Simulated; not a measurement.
# C_Si (+2) in a 54-atom cell of SiC (F-43m)

One charge state (+2) of a antisite in SiC (F-43m), run in a cell of 54 host atoms with 1 Si taken out and 1 C put in.

Program: an electronic-structure code. Level of theory: plane-wave PAW DFT, r2SCAN; relaxation and single points of a defect supercell at fixed charge in a uniform background. Results are calculated unless marked as measured.

### Step 1. Starting point

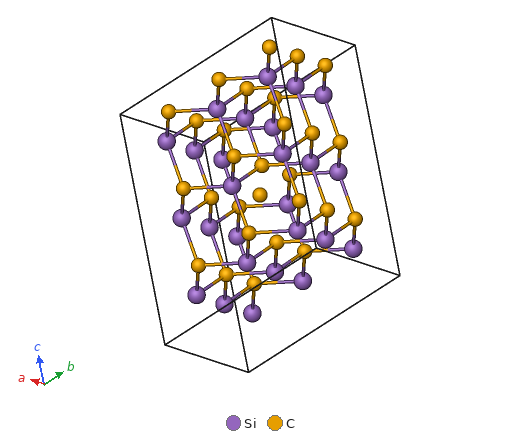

The cell as given, slightly off an axis (silicon purple, carbon orange).

The cell holds 54 atoms: 26 Si and 28 C. Cell: a = 9.242 Å, b = 9.242 Å, c = 9.242 Å, α = 60.0°, β = 60.0°, γ = 60.0°. It derives from SiC (space group F-43m). Nearest the centre at fractional (0.333, 0.667, 0.667): C35 at 0.00 Å, C18 at 1.89 Å, C30 at 1.89 Å, C36 at 1.89 Å, C34 at 1.89 Å, Si53 at 3.08 Å, Si51 at 3.08 Å, Si47 at 3.08 Å. The cell carries charge +2.

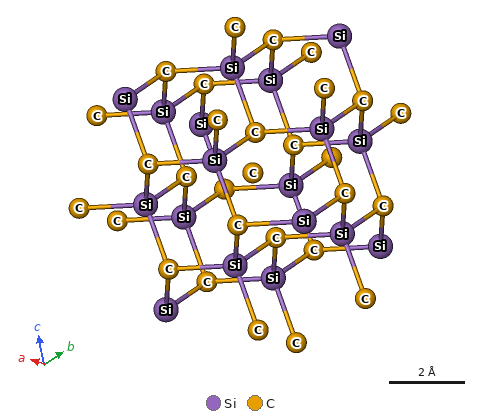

The atoms within 5 Å of the centre.

The host's dielectric constants go in as inputs: 7.01 for the electrons alone, 10.34 with the ions, computed on the host (DFPT, PBEsol, on the LDA cell), and a cell off the functional's own equilibrium shifts the ionic part.

The cell's shortest repeat is 9.2 Å.

### Step 2. Relaxing the atoms, r2SCAN

Each atom starts 0.05 Å or so off its site in a random direction: a symmetric start keeps its symmetry, and would miss off-centre moves and Jahn–Teller distortions. Forces are taken on a 2×2×2 shifted mesh. The cell holds 2 electrons fewer than the neutral one, with a uniform background that keeps it neutral on the whole.

The input, qp2.relax/input.yaml:

```yaml
crystal:
  lattice:
    - [0.0, 6.53484224, 6.53484224]
    - [6.53484224, 0.0, 6.53484224]
    - [6.53484224, 6.53484224, 0.0]
  atoms:
    - { symbol: Si, position: [0.0, 0.0, 0.0] }
    - { symbol: C, position: [0.08333333, 0.08333333, 0.08333333] }
    - { symbol: Si, position: [0.0, 0.0, 0.33333333] }
    - { symbol: C, position: [0.08333333, 0.08333333, 0.41666667] }
    - { symbol: Si, position: [0.0, 0.0, 0.66666667] }
    - { symbol: C, position: [0.08333333, 0.08333333, 0.75] }
    - { symbol: Si, position: [0.0, 0.33333333, 0.0] }
    - { symbol: C, position: [0.08333333, 0.41666667, 0.08333333] }
    - { symbol: Si, position: [0.0, 0.33333333, 0.33333333] }
    - { symbol: C, position: [0.08333333, 0.41666667, 0.41666667] }
    - { symbol: Si, position: [0.0, 0.33333333, 0.66666667] }
    - { symbol: C, position: [0.08333333, 0.41666667, 0.75] }
    - { symbol: Si, position: [0.0, 0.66666667, 0.0] }
    - { symbol: C, position: [0.08333333, 0.75, 0.08333333] }
    - { symbol: Si, position: [0.0, 0.66666667, 0.33333333] }
    - { symbol: C, position: [0.08333333, 0.75, 0.41666667] }
    - { symbol: Si, position: [0.0, 0.66666667, 0.66666667] }
    - { symbol: C, position: [0.08333333, 0.75, 0.75] }
    - { symbol: Si, position: [0.33333333, 0.0, 0.0] }
    - { symbol: C, position: [0.41666667, 0.08333333, 0.08333333] }
    - { symbol: Si, position: [0.33333333, 0.0, 0.33333333] }
    - { symbol: C, position: [0.41666667, 0.08333333, 0.41666667] }
    - { symbol: Si, position: [0.33333333, 0.0, 0.66666667] }
    - { symbol: C, position: [0.41666667, 0.08333333, 0.75] }
    - { symbol: Si, position: [0.33333333, 0.33333333, 0.0] }
    - { symbol: C, position: [0.41666667, 0.41666667, 0.08333333] }
    - { symbol: Si, position: [0.33333333, 0.33333333, 0.33333333] }
    - { symbol: C, position: [0.41666667, 0.41666667, 0.41666667] }
    - { symbol: Si, position: [0.33333333, 0.33333333, 0.66666667] }
    - { symbol: C, position: [0.41666667, 0.41666667, 0.75] }
    - { symbol: Si, position: [0.33333333, 0.66666667, 0.0] }
    - { symbol: C, position: [0.41666667, 0.75, 0.08333333] }
    - { symbol: Si, position: [0.33333333, 0.66666667, 0.33333333] }
    - { symbol: C, position: [0.41666667, 0.75, 0.41666667] }
    - { symbol: C, position: [0.33333333, 0.66666667, 0.66666667] }
    - { symbol: C, position: [0.41666667, 0.75, 0.75] }
    - { symbol: Si, position: [0.66666667, 0.0, 0.0] }
    - { symbol: C, position: [0.75, 0.08333333, 0.08333333] }
    - { symbol: Si, position: [0.66666667, 0.0, 0.33333333] }
    - { symbol: C, position: [0.75, 0.08333333, 0.41666667] }
    - { symbol: Si, position: [0.66666667, 0.0, 0.66666667] }
    - { symbol: C, position: [0.75, 0.08333333, 0.75] }
    - { symbol: Si, position: [0.66666667, 0.33333333, 0.0] }
    - { symbol: C, position: [0.75, 0.41666667, 0.08333333] }
    - { symbol: Si, position: [0.66666667, 0.33333333, 0.33333333] }
    - { symbol: C, position: [0.75, 0.41666667, 0.41666667] }
    - { symbol: Si, position: [0.66666667, 0.33333333, 0.66666667] }
    - { symbol: C, position: [0.75, 0.41666667, 0.75] }
    - { symbol: Si, position: [0.66666667, 0.66666667, 0.0] }
    - { symbol: C, position: [0.75, 0.75, 0.08333333] }
    - { symbol: Si, position: [0.66666667, 0.66666667, 0.33333333] }
    - { symbol: C, position: [0.75, 0.75, 0.41666667] }
    - { symbol: Si, position: [0.66666667, 0.66666667, 0.66666667] }
    - { symbol: C, position: [0.75, 0.75, 0.75] }
  host:
    repeats: [3, 3, 3]
    atoms:
      - { symbol: Si, position: [0.0, 0.0, 0.0] }
      - { symbol: C, position: [0.25, 0.25, 0.25] }
total_charge: 2
basis:
  ecutwfc: 500
  xc_grid: 2
hamiltonian:
  xc: r2scan
kpoints:
  mp_grid: { grid: [2, 2, 2], shift: [0.5, 0.5, 0.5] }
scf:
  occupations: { method: fixed }
  max_iter: 60
output:
  forces: true
  charged_corrections:
    epsilon: 7.01
    static_epsilon: 10.34
    defect_position: [0.333333, 0.666667, 0.666667]
relax:
  f_tol: 0.02
  max_steps: 80
  random_displacement: { amplitude: 0.05, seed: 1928 }
checkpoint:
  write: "../qp2.relax.run"
  compress: false
  write_wavefunctions: true
  write_every: 100000
```

The run is started by

```console
$ dft run input.yaml --threads 4 --pin off --max-ram 7536MiB --backend cpu --events-out ev --progress --plain --runs-dir out
```

Numbers of over 12 decimals in the logs are rounded to 6 here.

Output:

```text
[... repeated set-up lines and file paths are left out, and long positions are rounded to six places ...]
Engine: dft, aarch64-unknown-linux-gnu
Pseudopotentials: kind: paw
Pseudopotential: Si, paw, valence charge 4, recommended cutoff 500 eV (meta_gga), Si.paw
Pseudopotential: C, paw, valence charge 4, recommended cutoff 500 eV (meta_gga), C.paw
Functional definition: r2SCAN
  parameter k0 = 0.174
  parameter k1 = 0.065
  parameter a1 = 4.9479
  exchange = r2scan_x(k0 = k0, k1 = k1, a1 = a1)
  correlation = r2scan_c
Crystal: 54 atoms, lattice volume = 558.130 Å³
Basis set: ecut = 500 eV, 14163 PW (Γ), exchange–correlation on 144×144×144 points (8 copies of the dense FFT grid, shifted against one another)
Bands: 161, of which v1, the nominal top of the filled ones, is band 107 counted from 1 (106 counted from 0)
Symmetry: 1 space group operations
k-points: 4 of 8 (time reversal used)
Non-local potential: Si, projectors of the file, l = 0: 2, l = 1: 2, l = 2: 2
Non-local potential: C, projectors of the file, l = 0: 2, l = 1: 2, l = 2: 1
PAW form: soft (Blöchl's): semilocal exchange-correlation on the pseudo side does not see the compensation charge
PAW frozen core: Si, regenerated for the run's functional (the file was generated under x = pbe(κ = 0.804, μ = 0.219515), c = pbe(β = 0.066725))
PAW frozen core: C, regenerated for the run's functional (the file was generated under x = pbe(κ = 0.804, μ = 0.219515), c = pbe(β = 0.066725))
PAW one-centre angular grid: Si, 302 points (default); XC on 160 Gauss nodes
PAW one-centre angular grid: C, 302 points (default); XC on 239 of its mesh's 2573 points in the sphere
Initial density: superposition of atomic densities (neutral atoms scaled as one to the charged cell's electrons: chi_scale 0, normalization atom), corrected by the library's trained network
Initial wavefunctions: pseudopotential atomic-orbital guess
Functional: x = r2scan, c = r2scan; τ floored in thin density (d = 2e-4 eV/Å³)
SCF iter   1: F=—  HF=-23688.520707 eV  |F-HF|=—  |Δ(HF+E_count)|=         —  Δρ=7.78e-3  dr2=3.88e-1  dr2_τ=4.91e0  ethr=1.77e-3  ⟨swp⟩=4.5  Hψ=2307  notcnv=0  defer=208
preconditioner: auto → Resta (q_TF=auto, 2.325 Å⁻¹)  ε∞=4.3  [insulator: Δε(μ)=0.017 eV  Ē_g=12.707 eV  n_scr=112 (ndim 8)  ℏωp=23.0 eV  f_vac=0.000  ε∞_Penn≈4.3]
SCF iter   2: F=—  HF=-23689.506101 eV  |F-HF|=—  |Δ(HF+E_count)|=   9.85e-1  Δρ=4.92e-3  dr2=1.00e-1  dr2_τ=3.58e-3  ethr=1.81e-4  ⟨swp⟩=2.0  Hψ=1112  notcnv=0  defer=208
SCF iter   3: F=—  HF=-23689.496885 eV  |F-HF|=—  |Δ(HF+E_count)|=   9.22e-3  Δρ=1.34e-3  dr2=1.11e-2  dr2_τ=1.42e-3  ethr=4.67e-5  ⟨swp⟩=2.0  Hψ=758  notcnv=0  defer=208
SCF iter   4: F=—  HF=-23689.495737 eV  |F-HF|=—  |Δ(HF+E_count)|=   1.15e-3  Δρ=6.81e-4  dr2=2.61e-3  dr2_τ=2.25e-4  ethr=5.20e-6  ⟨swp⟩=2.0  Hψ=827  notcnv=0  defer=208
SCF iter   5: F=—  HF=-23689.495311 eV  |F-HF|=—  |Δ(HF+E_count)|=   4.26e-4  Δρ=2.15e-4  dr2=2.52e-4  dr2_τ=2.49e-5  ethr=1.22e-6  ⟨swp⟩=2.5  Hψ=821  notcnv=0  defer=205
SCF iter   6: F=—  HF=-23689.495302 eV  |F-HF|=—  |Δ(HF+E_count)|=   9.08e-6  Δρ=7.08e-5  dr2=2.47e-5  dr2_τ=1.14e-6  ethr=1.18e-7  ⟨swp⟩=1.8  Hψ=800  notcnv=0  defer=201
SCF iter   7: F=-23689.495308 eV  HF=-23689.495309 eV  |F-HF|=1.24e-6  |Δ(HF+E_count)|=   7.79e-6  Δρ=2.42e-5  dr2=4.38e-6  dr2_τ=3.70e-7  ethr=4.67e-9  ⟨swp⟩=4.0  Hψ=1915  notcnv=0
SCF 1 converged in 7 iterations: F = -23689.495308 eV  dr2 = 4.38e-6
  greatest PAW one-centre occupation: 0.666 electrons in one spin orbital (limit 2), on the C atom at site 9 (counted from 0), in its partial waves of l = 0
relax step   1: F+E_penalty+E_count = -23689.49530809 eV  Δ(F+E_penalty+E_count) = +0.000e0 eV  max|allowed force component| = 3.427e0 eV/Å  Δτ_max = 0.0000 Å  (7 SCF iters, dr2 threshold 1.00e-5 eV, accepted)
[... the SCF cycles and remarks between the steps are left out from here to the last step ...]
relax step   2: F+E_penalty+E_count = -23691.82360579 eV  Δ(F+E_penalty+E_count) = -2.328e0 eV  max|allowed force component| = 1.821e0 eV/Å  Δτ_max = 0.1408 Å  (6 SCF iters, dr2 threshold 1.00e-4 eV, accepted)
relax step   3: F+E_penalty+E_count = -23692.65978598 eV  Δ(F+E_penalty+E_count) = -8.362e-1 eV  max|allowed force component| = 2.239e-1 eV/Å  Δτ_max = 0.1097 Å  (6 SCF iters, dr2 threshold 1.00e-4 eV, accepted)
relax step   4: F+E_penalty+E_count = -23692.67177158 eV  Δ(F+E_penalty+E_count) = -1.199e-2 eV  max|allowed force component| = 8.083e-2 eV/Å  Δτ_max = 0.0197 Å  (5 SCF iters, dr2 threshold 3.13e-6 eV, accepted)
relax step   5: F+E_penalty+E_count = -23692.67320785 eV  Δ(F+E_penalty+E_count) = -1.436e-3 eV  max|allowed force component| = 3.089e-2 eV/Å  Δτ_max = 0.0057 Å  (5 SCF iters, dr2 threshold 4.08e-7 eV, accepted)
relax step   6: F+E_penalty+E_count = -23692.67058509 eV  Δ(F+E_penalty+E_count) = +2.623e-3 eV  max|allowed force component| = 7.455e-2 eV/Å  Δτ_max = 0.0077 Å  (6 SCF iters, rejected (line search))
relax step   7: F+E_penalty+E_count = -23692.67339525 eV  Δ(F+E_penalty+E_count) = -1.874e-4 eV  max|allowed force component| = 8.068e-3 eV/Å  Δτ_max = 0.0029 Å  (6 SCF iters, accepted)
relax step   8: F+E_penalty+E_count = -23692.67341271 eV  Δ(F+E_penalty+E_count) = -1.746e-5 eV  max|allowed force component| = 4.482e-3 eV/Å  Δτ_max = 0.0007 Å  (4 SCF iters, accepted)
relax step   9: F+E_penalty+E_count = -23692.67342219 eV  Δ(F+E_penalty+E_count) = -9.481e-6 eV  max|allowed force component| = 6.423e-3 eV/Å  Δτ_max = 0.0004 Å  (3 SCF iters, accepted)
SCF iter   1: F=—  HF=-23692.673730 eV  |F-HF|=—  |Δ(HF+E_count)|=         —  Δρ=2.61e-4  dr2=2.48e-4  dr2_τ=6.66e-5  ethr=9.71e-7  ⟨swp⟩=4.0  Hψ=1172  notcnv=0  defer=208
SCF iter   2: F=—  HF=-23692.673701 eV  |F-HF|=—  |Δ(HF+E_count)|=   2.90e-5  Δρ=1.25e-4  dr2=5.12e-5  dr2_τ=7.55e-7  ethr=1.16e-7  ⟨swp⟩=1.0  Hψ=676  notcnv=0  defer=190
SCF iter   3: F=—  HF=-23692.673446 eV  |F-HF|=—  |Δ(HF+E_count)|=   2.54e-4  Δρ=1.46e-5  dr2=1.45e-6  dr2_τ=4.14e-7  ethr=2.39e-8  ⟨swp⟩=2.5  Hψ=885  notcnv=0  defer=190
SCF iter   4: F=-23692.673446 eV  HF=-23692.673446 eV  |F-HF|=2.84e-8  |Δ(HF+E_count)|=   1.49e-7  Δρ=5.17e-6  dr2=9.46e-8  dr2_τ=3.54e-9  ethr=4.67e-11  ⟨swp⟩=3.0  Hψ=2373  notcnv=0
SCF 10 converged in 4 iterations: F = -23692.673446 eV  dr2 = 9.46e-8
relax step  10: F+E_penalty+E_count = -23692.67344607 eV  Δ(F+E_penalty+E_count) = -2.389e-5 eV  max|allowed force component| = 8.232e-3 eV/Å  Δτ_max = 0.0014 Å  (4 SCF iters, accepted)
NSCF: frozen V_eff on 4 k-points
the band table was solved once a step of the walk had ended and its energy, with any forces and stress, was formed, with the checks that follow a solve (3636 applications of the Hamiltonian). They found nothing against the state; [...]
iter 1 solved again at ethr=4.43e-11 eV; its pass at ethr=3.10e-3 eV (dr2=9.47e-8 eV) is discarded
SCF iter   1: F=—  HF=-23692.673446 eV  |F-HF|=—  |Δ(HF+E_count)|=         —  Δρ=5.17e-6  dr2=9.47e-8  dr2_τ=3.55e-9  ethr=4.43e-11  ⟨swp⟩=1.0  Hψ=1800  notcnv=0
SCF iter   2: F=-23692.673446 eV  HF=-23692.673446 eV  |F-HF|=1.49e-8  |Δ(HF+E_count)|=   2.58e-8  Δρ=2.99e-6  dr2=3.10e-8  dr2_τ=6.06e-10  ethr=4.42e-11  ⟨swp⟩=3.0  Hψ=1509  notcnv=0
SCF 11 converged in 2 iterations: F = -23692.673446 eV  dr2 = 3.10e-8
NSCF: frozen V_eff on 4 k-points
the band table was solved once a step of the walk had ended and its energy, with any forces and stress, was formed, with the checks that follow a solve (2359 applications of the Hamiltonian). They found nothing against the state; [...]
SCF converged after 2 iterations
Free energy (F): -23692.673446 eV
Harris-Foulkes:  -23692.673446 eV  (|F-HF|=1.49e-8)
Internal energy: -23692.673446 eV  (E = F + TS)
E sigma→0 (E₀):  -23692.673446 eV
Fermi energy:    9.161767 eV
--- Per-component energies (eV) ---
  E_band       = 633.192828
  E_kinetic    = 3643.022143
  E_local      = -2878.602865  (includes V_loc(G=0)·N_el)
  E_nonlocal   = 1351.390921
  E_hartree    = 889.761531
  E_xc         = -2695.729413
  E_vxc        = -3167.566061  (∫ρ·V_xc dr)
  E_paw        = -16323.578378  (= ΣΔE_a)
  E_vpaw       = -244.352838  (= ΣTr[D̂ρ^β])
  E_aug_tail   = 0.000217  (compensation charges beyond the density's cutoff)
  E_vtau       = 149.778221  (kinetic-family band-sum trace: ∫τ·v_τ [+ j·A + Jᵃ·Aᵃ] dr)
  E_ewald      = -7676.256681
  E_core_change = -2.680922  (= ΣΔE_core)
  E_smearing   = -0.000000  (= −TS)
  E_closure    = -0.000000  (closes the sum)
  E_deformation_potential = 35.717742  (in the stress; not in F)
  Σ components = -23692.673446   (vs F -23692.673446, Δ=0.00e0)
--- Forces (eV/Å), atoms counted from 1 ---
  atom   1  Si    -0.00119267     0.00125029    -0.00112775
  atom   2  C      0.00006310    -0.00060152    -0.00015716
  [... 14 atoms left out ...]
  atom  17  Si     0.00186570    -0.00043527    -0.00116335
  atom  18  C      0.00083201    -0.00023190    -0.00125098
  [... 2 atoms left out ...]
  atom  21  Si     0.00097334    -0.00336389     0.00405805
  [... 7 atoms left out ...]
  atom  29  Si    -0.00034478    -0.00016039    -0.00034242
  atom  30  C     -0.00386247     0.00549324    -0.00381110
  [... 2 atoms left out ...]
  atom  33  Si    -0.00038639    -0.00164737    -0.00120373
  atom  34  C      0.00262016     0.00590132    -0.00217868
  atom  35  C     -0.00156038    -0.00828703     0.00197141
  atom  36  C      0.00252650     0.00434335     0.00219426
  [... 14 atoms left out ...]
  atom  51  Si    -0.00010862    -0.00086589     0.00308580
  [... 3 atoms left out ...]
  max |Σ_I F_I| component: 2.68e-3 eV/Å
--- Charged-cell corrections in eV (Makov–Payne, q = +2.000 e, ε = 10.340) ---
  F (periodic)     = -23692.673446  (uncorrected; the corrections below are reported, never added to it)
  E_corr1          = +0.977063  (monopole, q²α_M/2εL)
  F Makov-Payne    = -23691.696383  (F + E_corr1; no measured alignment; for a localised charge, not one spread in a band: unchecked)
  no potential alignment in this run, which stands beside a crystal: run the host's input off dft write-host-input, and read the two finished runs by dft place-levels (neither reads a slab, a wire or a sheet, whose cell leaves a vacuum)
--- Band table (eV) ---
  k-point 0: bands = ["-6.9480", "-5.9982", "-5.4421", "-4.9885", [... 153 left out ...] "17.6965", "17.7008", "17.7648", "18.0643"]
  k-point 1: bands = ["-6.6803", "-6.1917", "-5.8078", "-5.4922", [... 153 left out ...] "17.7066", "17.7525", "17.8465", "17.8643"]
  [... further k-points left out ...]
--- Relaxed structure (10 steps of the walk, 9 accepted, 0 SCFs on fresh bases) ---
  F+E_penalty+E_count = -23692.67344607 eV   max|allowed force component| = 8.232e-3 eV/Å
  atoms:
    - { symbol: Si, position: [-0.000413, 0.000772, 0.000701] }
    - { symbol: C, position: [0.083005, 0.083622, 0.082964] }
    [... 14 atoms left out ...]
    - { symbol: Si, position: [0.005113, 0.666021, 0.666080] }
    - { symbol: C, position: [0.108874, 0.741747, 0.740937] }
    [... 2 atoms left out ...]
    - { symbol: Si, position: [0.332399, -0.002277, 0.338323] }
    [... 7 atoms left out ...]
    - { symbol: Si, position: [0.332184, 0.338944, 0.666090] }
    - { symbol: C, position: [0.407760, 0.442951, 0.740912] }
    [... 2 atoms left out ...]
    - { symbol: Si, position: [0.332202, 0.666044, 0.338983] }
    - { symbol: C, position: [0.407913, 0.741894, 0.441388] }
    - { symbol: C, position: [0.333517, 0.667063, 0.668992] }
    - { symbol: C, position: [0.407447, 0.741391, 0.740721] }
    [... 14 atoms left out ...]
    - { symbol: Si, position: [0.663918, 0.666243, 0.338268] }
    [... 3 atoms left out ...]
```

Elapsed: 3.6 min, on 4 threads of Arm Neoverse V1, shared host; peak memory 2.7 GiB; 14 min of CPU time.

The steps of the relaxation:

```tsv
step	energy less that of the first step (eV)	largest force component (eV/Å)
1	0.0000	3.4266
2	-2.3283	1.8211
3	-3.1645	0.2239
4	-3.1765	0.0808
5	-3.1779	0.0309
6	-3.1753	0.0746
7	-3.1781	0.0081
8	-3.1781	0.0045
9	-3.1781	0.0064
10	-3.1781	0.0082
```

Relaxation step 6 was tried and not accepted.

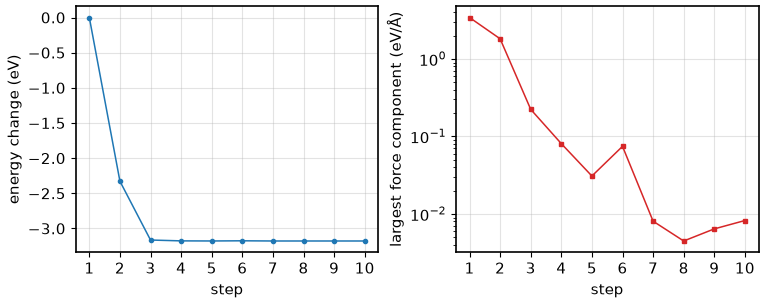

Energy and largest force along the relaxation.

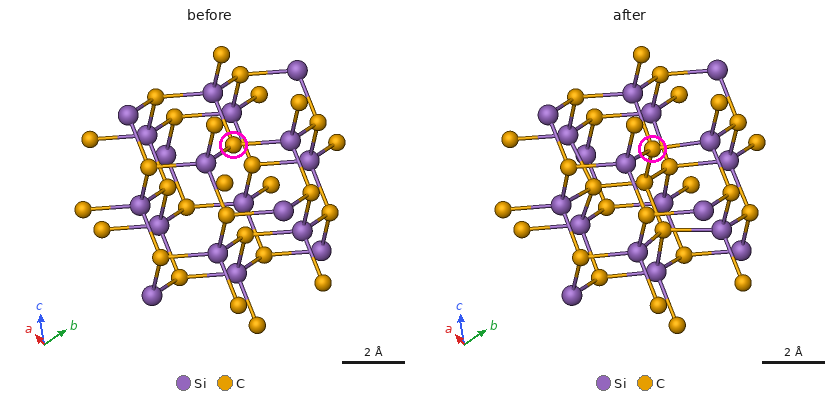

Before and after: the atoms that start within 5 Å of the centre. C36, which moves most, is ringed if it is among them.

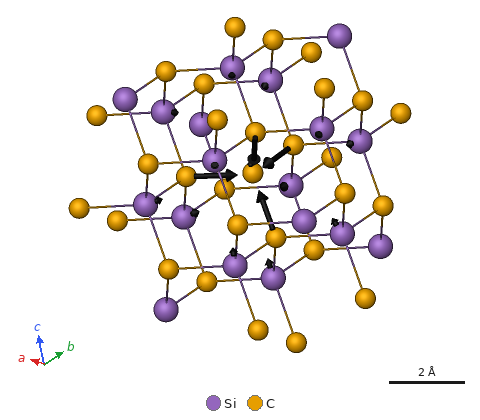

Displacements in the relaxation from the typed sites near the centre, exaggerated, the mean shift taken out; the longest in the cell stands for 0.21 Å.

The atoms that moved most (Å, from the sites as typed, ahead of the random displacement, the mean shift of all atoms taken out):

```tsv
atom	dx	dy	dz	length
C36	-0.120	-0.120	-0.117	0.206
C30	0.110	-0.117	0.113	0.196
C18	-0.116	0.108	0.112	0.194
C34	0.106	0.105	-0.111	0.186
Si33	0.030	0.030	-0.012	0.044
Si17	-0.011	0.030	0.028	0.043
Si29	0.030	-0.010	0.028	0.043
Si21	0.015	0.027	-0.022	0.038
```

The largest force component ends at 0.0082 eV/Å, within the tolerance of 0.02 eV/Å. The energy fell by 3.18 eV, counted from the randomly displaced start.

Neighbours of C35 at the end:

```tsv
atom	distance (Å)
C36	1.660
C30	1.691
C18	1.695
C34	1.718
Si31	3.035
Si53	3.039
Si23	3.040
Si25	3.043
Si13	3.044
Si47	3.048
Si5	3.050
Si29	3.052
Si17	3.053
Si51	3.055
Si21	3.056
Si33	3.061
```

Among the atoms that came to bonding distance: C18–C35 1.70 Å (from 1.89); C30–C35 1.69 Å (from 1.89); C36–C35 1.66 Å (from 1.89).

[end of part 1 of 2]

[Logs are printed without paths, hosts, clocks, repeated set-up lines and the standing remarks that a program may print on its own settings, such as how far it seeks lower states.]

[Hosts, paths, dates, database ids (printed as entryN), source tags and the programs' standing remarks are cut or masked in the printed files.]

[A defect's name tells the site on which it was built; relaxed atoms can leave that site.]

[For some hosts the program warned that the k-mesh of the response run may be too coarse for force constants and the static dielectric constant; such warnings are not shown here.]
